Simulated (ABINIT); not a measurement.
Optical-spectrum calculation, with input and output: Cs$_{2}$GeCl (part 1 of 2)

System: Cs$_{2}$GeCl (P4/mmm, 4 atoms in the cell).
Method: Kohn-Sham DFT of a periodic cell, LDA-PZ, HGH LDA semicore, no spin polarisation (ABINIT 10.8.3).

The structure was made by swapping elements on the sites of another compound; it need not be a known phase. The geometry was changed: volume scaled by 0.96.

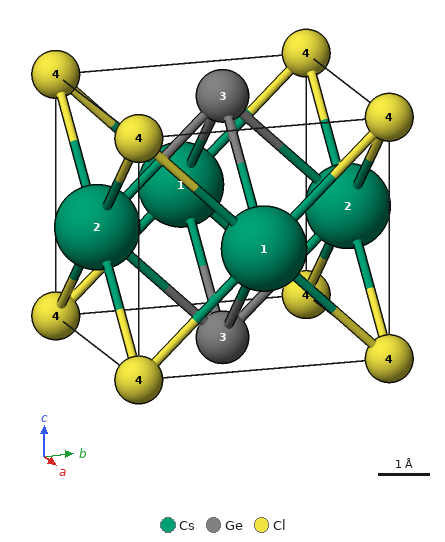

Figure 1. The structure (ball-and-stick view of the cell of the calculation, seen slightly off an axis; atoms are numbered from 1 in the order of the input). An atom can appear more than once, as a periodic image.

Input:
```
# Datasets
ndtset 3

# Pseudopotentials
pp_dirpath "./"
pseudos "Cs_sc.hgh, Ge.hgh, Cl.hgh"

# Structure
structure "poscar:POSCAR"
natom 4
chkprim 0
chksymtnons 0
tolsym 1.0e-6

# Plane-wave basis
ecut 38.0

# k points
ngkpt 6 6 8
nshiftk 1
shiftk 0.5 0.5 0.5
istwfk *1

# Exchange and correlation
ixc 2

# Bands and occupations
occopt 3
tsmear 0.05 eV

# SCF cycle
nstep 80

# Output
iomode 3
prteig 0
prtebands 0

# Dataset 1: ground state
nband1 19
tolvrs1 1.0e-12
prtden1 1
prtwf1 0
kptopt1 1

# Dataset 2: empty bands at fixed density
iscf2 -3
getden2 1
nband2 26
nbdbuf2 4
tolwfr2 1.0e-12
nstep2 120
prtden2 0
kptopt2 1

# Dataset 3: wave functions and velocity matrix elements in the full zone
optdriver3 8
wfk_task3 "wfk_optics_fullbz"
getwfk3 2
nband3 22
kptopt3 1
prtevk3 1
inclvkb3 2
```

File POSCAR:
```
Cs2GeCl
1.0
    5.2067656587      0.0000000000      0.0000000000
    0.0000000000      5.2067656587      0.0000000000
    0.0000000000      0.0000000000      4.9286972879
Cs Ge Cl
2 1 1
Direct
    0.0000000000      0.5000000000      0.5000000000  Cs
    0.5000000000      0.0000000000      0.5000000000  Cs
    0.5000000000      0.5000000000      0.0000000000  Ge
    0.0000000000      0.0000000000      0.0000000000  Cl
```

File optic.abi:
```
&FILES
 ddkfile_1 = 'runo_DS3_1_EVK.nc',
 ddkfile_2 = 'runo_DS3_2_EVK.nc',
 ddkfile_3 = 'runo_DS3_3_EVK.nc',
 wfkfile = 'runo_DS3_WFK.nc'
/
&PARAMETERS
 broadening = 0.005512,
 domega = 0.002,
 maxomega = 0.8,
 scissor = 0.000000,
 tolerance = 0.002
/
&COMPUTATIONS
 num_lin_comp = 2,
 lin_comp = 11,33,
 num_nonlin_comp = 0
/
```

Hardware: 1 thread of AMD EPYC (Zen 5), 32 GiB of memory available, shared host.

Command:
```bash
abinit run.abi > log 2>&1
optic optic.abi > optic.log 2>&1
```

Output:
```
.Version 10.8.3 of ABINIT
 DATASET    1 : space group P4/m m m (#123); Bravais tP (primitive tetrag.)
================================================================================
 Values of the parameters that define the memory need for DATASET  1.
     intxc =       0    ionmov =       0      iscf =       7    lmnmax =       6
     lnmax =       6     mgfft =      60  mpssoang =       4    mqgrid =    3001
     natom =       4  nloc_mem =       1    nspden =       1   nspinor =       1
    nsppol =       1      nsym =      16    n1xccc =       0    ntypat =       3
    occopt =       3   xclevel =       1
       mpw =       10124          nfft =      194400          nkpt =          24
================================================================================
================================================================================

 DATASET    2 : space group P4/m m m (#123); Bravais tP (primitive tetrag.)
================================================================================
 Values of the parameters that define the memory need for DATASET  2.
     intxc =       0    ionmov =       0      iscf =      -3    lmnmax =       6
     lnmax =       6     mgfft =      60  mpssoang =       4    mqgrid =    3001
     natom =       4  nloc_mem =       1    nspden =       1   nspinor =       1
    nsppol =       1      nsym =      16    n1xccc =       0    ntypat =       3
    occopt =       3   xclevel =       1
       mpw =       10124          nfft =      194400          nkpt =          24
================================================================================
================================================================================

 DATASET    3 : space group P4/m m m (#123); Bravais tP (primitive tetrag.)
================================================================================
 Values of the parameters that define the memory need for DATASET  3.
     intxc =       0    ionmov =       0      iscf =       7    lmnmax =       6
     lnmax =       6     mgfft =      60  mpssoang =       4    mqgrid =    3001
     natom =       4  nloc_mem =       1    nspden =       1   nspinor =       1
    nsppol =       1      nsym =      16    n1xccc =       0    ntypat =       3
    occopt =       3   xclevel =       1
       mpw =       10124          nfft =      194400          nkpt =          24
================================================================================
================================================================================

--------------------------------------------------------------------------------
------------- Echo of variables that govern the present computation ------------
--------------------------------------------------------------------------------
 -outvars: echo values of preprocessed input variables --------
            acell      1.0000000000E+00  1.0000000000E+00  1.0000000000E+00 Bohr
              amu      1.32905430E+02  7.26100000E+01  3.54527000E+01
          chkprim           0
      chksymtnons           0
             ecut      3.80000000E+01 Hartree
           getden1          0
           getden2          1
           getden3          0
           getwfk1          0
           getwfk2          0
           getwfk3          2
             iscf1          7
             iscf2         -3
             iscf3          7
              ixc           2
           jdtset        1    2    3
         kptrlatt        6    0    0      0    6    0      0    0    8
          kptrlen      5.90361666E+01
            natom           4
            nband1         19
            nband2         26
            nband3         22
           nbdbuf1          0
           nbdbuf2          4
           nbdbuf3          0
           ndtset           3
            ngfft          60      60      54
             nkpt          24
            nstep1         80
            nstep2        120
            nstep3         80
             nsym          16
           ntypat           3
           occopt           3
        optdriver1          0
        optdriver2          0
        optdriver3          8
           prtden1          1
           prtden2          0
           prtden3          1
        prtebands           0
           prteig           0
           prtevk1          0
           prtevk2          0
           prtevk3          1
            prtwf1          0
            prtwf2          1
            prtwf3          1
            rprim      9.8393610967E+00  0.0000000000E+00  0.0000000000E+00
                       0.0000000000E+00  9.8393610967E+00  0.0000000000E+00
                       0.0000000000E+00  0.0000000000E+00  9.3138880316E+00
           shiftk      5.00000000E-01  5.00000000E-01  5.00000000E-01
          spgroup         123
           tolsym      1.00000000E-06
           tolvrs1     1.00000000E-12
           tolvrs2     0.00000000E+00
           tolvrs3     0.00000000E+00
           tolwfr1     0.00000000E+00
           tolwfr2     1.00000000E-12
           tolwfr3     0.00000000E+00
           tsmear      1.83746611E-03 Hartree
            typat      1  1  2  3
         wfk_task1          0
         wfk_task2          0
         wfk_task3          7
           xangst      0.0000000000E+00  2.6033828293E+00  2.4643486439E+00
                       2.6033828293E+00  0.0000000000E+00  2.4643486439E+00
                       2.6033828293E+00  2.6033828293E+00  0.0000000000E+00
                       0.0000000000E+00  0.0000000000E+00  0.0000000000E+00
            xcart      0.0000000000E+00  4.9196805484E+00  4.6569440158E+00
                       4.9196805484E+00  0.0000000000E+00  4.6569440158E+00
                       4.9196805484E+00  4.9196805484E+00  0.0000000000E+00
                       0.0000000000E+00  0.0000000000E+00  0.0000000000E+00
             xred      0.0000000000E+00  5.0000000000E-01  5.0000000000E-01
                       5.0000000000E-01  0.0000000000E+00  5.0000000000E-01
                       5.0000000000E-01  5.0000000000E-01  0.0000000000E+00
                       0.0000000000E+00  0.0000000000E+00  0.0000000000E+00
            znucl       55.00000   32.00000   17.00000

================================================================================

 chkinp: Checking input parameters for consistency, jdtset=   1.

 chkinp: Checking input parameters for consistency, jdtset=   2.

 chkinp: Checking input parameters for consistency, jdtset=   3.

================================================================================
== DATASET  1 ==================================================================

--- !DatasetInfo
iteration_state: {dtset: 1, }
dimensions: {natom: 4, nkpt: 24, mband: 19, nsppol: 1, nspinor: 1, nspden: 1, mpw: 10124, }
cutoff_energies: {ecut:  38.0, pawecutdg:  -1.0, }
electrons: {nelect:   2.90000000E+01, charge:   0.00000000E+00, occopt:   3.00000000E+00, tsmear:   1.83746611E-03, }
meta: {optdriver: 0, ionmov: 0, optcell: 0, iscf: 7, paral_kgb: 0, }
...

 Exchange-correlation functional for the present dataset will be:
  LDA: Perdew-Zunger-Ceperley-Alder - ixc=2
  J.P.Perdew and A.Zunger, PRB 23, 5048 (1981)

 Real(R)+Recip(G) space primitive vectors, cartesian coordinates (Bohr,Bohr^-1):
 R(1)=  9.8393611  0.0000000  0.0000000  G(1)=  0.1016326  0.0000000  0.0000000
 R(2)=  0.0000000  9.8393611  0.0000000  G(2)=  0.0000000  0.1016326  0.0000000
 R(3)=  0.0000000  0.0000000  9.3138880  G(3)=  0.0000000  0.0000000  0.1073665
 Unit cell volume ucvol=  9.0170569E+02 bohr^3
 Angles (23,13,12)=  9.00000000E+01  9.00000000E+01  9.00000000E+01 degrees

 getcut: wavevector=  0.0000  0.0000  0.0000  ngfft=  60  60  54
         ecut(hartree)=     38.000   => boxcut(ratio)=   2.08932

--- Pseudopotential description ------------------------------------------------
- pspini: atom type   1  psp file is ./Cs_sc.hgh
  55.00000   9.00000     10605                znucl, zion, pspdat
    3    1    3    0      2001   0.00000      pspcod,pspxc,lmax,lloc,mmax,r2well

 pspatm : COMMENT -
  the projectors are not normalized,
  so that the KB energies are not consistent with
  definition in PRB44, 8503 (1991).
  However, this does not influence the results obtained hereafter.

- pspini: atom type   2  psp file is ./Ge.hgh
  32.00000   4.00000     10605                znucl, zion, pspdat
    3    1    2    0      2001   0.00000      pspcod,pspxc,lmax,lloc,mmax,r2well

 pspatm : COMMENT -
  the projectors are not normalized,
  so that the KB energies are not consistent with
  definition in PRB44, 8503 (1991).
  However, this does not influence the results obtained hereafter.

- pspini: atom type   3  psp file is ./Cl.hgh
  17.00000   7.00000     10605                znucl, zion, pspdat
    3    1    1    0      2001   0.00000      pspcod,pspxc,lmax,lloc,mmax,r2well

 pspatm : COMMENT -
  the projectors are not normalized,
  so that the KB energies are not consistent with
  definition in PRB44, 8503 (1991).
  However, this does not influence the results obtained hereafter.

   4.80354629E+03                                ecore*ucvol(ha*bohr**3)
--------------------------------------------------------------------------------

================================================================================

--- !BeginCycle
iteration_state: {dtset: 1, }
solver: {iscf: 7, nstep: 80, nline: 4, wfoptalg: 0, }
tolerances: {tolvrs: 1.00E-12, }
...

     iter   Etot(hartree)      deltaE(h)  residm     vres2
 ETOT  1  -59.248370087961    -5.925E+01 3.373E-01 1.994E+03
 ETOT  2  -59.515863873984    -2.675E-01 2.348E-02 4.014E+01
 ETOT  3  -59.517896847801    -2.033E-03 6.398E-03 2.641E+01
 ETOT  4  -59.519874926246    -1.978E-03 4.833E-03 1.308E+00
 ETOT  5  -59.520007822073    -1.329E-04 4.151E-03 6.585E-02
 ETOT  6  -59.520018215007    -1.039E-05 2.232E-03 3.589E-02
 ETOT  7  -59.520022656459    -4.441E-06 1.808E-03 1.701E-03
 ETOT  8  -59.520023348863    -6.924E-07 2.798E-03 1.902E-04
 ETOT  9  -59.520023435019    -8.616E-08 2.387E-03 1.195E-04
 ETOT 10  -59.520023465634    -3.062E-08 1.485E-03 6.650E-07
 ETOT 11  -59.520023467830    -2.196E-09 1.787E-03 6.533E-06
 ETOT 12  -59.520023469180    -1.350E-09 1.048E-03 2.714E-07
 ETOT 13  -59.520023469275    -9.479E-11 5.797E-04 2.686E-07
 ETOT 14  -59.520023469325    -5.002E-11 5.936E-04 7.980E-09
 ETOT 15  -59.520023469330    -4.668E-12 2.914E-04 4.143E-09
 ETOT 16  -59.520023469329     4.761E-13 2.891E-04 5.111E-10
 ETOT 17  -59.520023469332    -2.530E-12 1.340E-04 1.358E-11
 ETOT 18  -59.520023469331     6.821E-13 1.313E-04 6.715E-12
 ETOT 19  -59.520023469331     3.837E-13 5.937E-05 4.364E-12
 ETOT 20  -59.520023469331     4.263E-14 5.784E-05 3.765E-12
 ETOT 21  -59.520023469330     1.116E-12 2.593E-05 1.934E-12
 ETOT 22  -59.520023469328     1.648E-12 2.519E-05 4.080E-13

 At SCF step   22       vres2   =  4.08E-13 < tolvrs=  1.00E-12 =>converged.

 Cartesian components of stress tensor (hartree/bohr^3)
  sigma(1 1)= -2.18674537E-05  sigma(3 2)=  0.00000000E+00
  sigma(2 2)= -2.18674537E-05  sigma(3 1)=  0.00000000E+00
  sigma(3 3)=  1.14931822E-04  sigma(2 1)=  0.00000000E+00
```

Cost: the ABINIT run behind this (4 atoms in its input) needed 6.3 min (wall time) on one thread of AMD EPYC 9R45 (Zen 5). The machine was shared, so the time is rough.
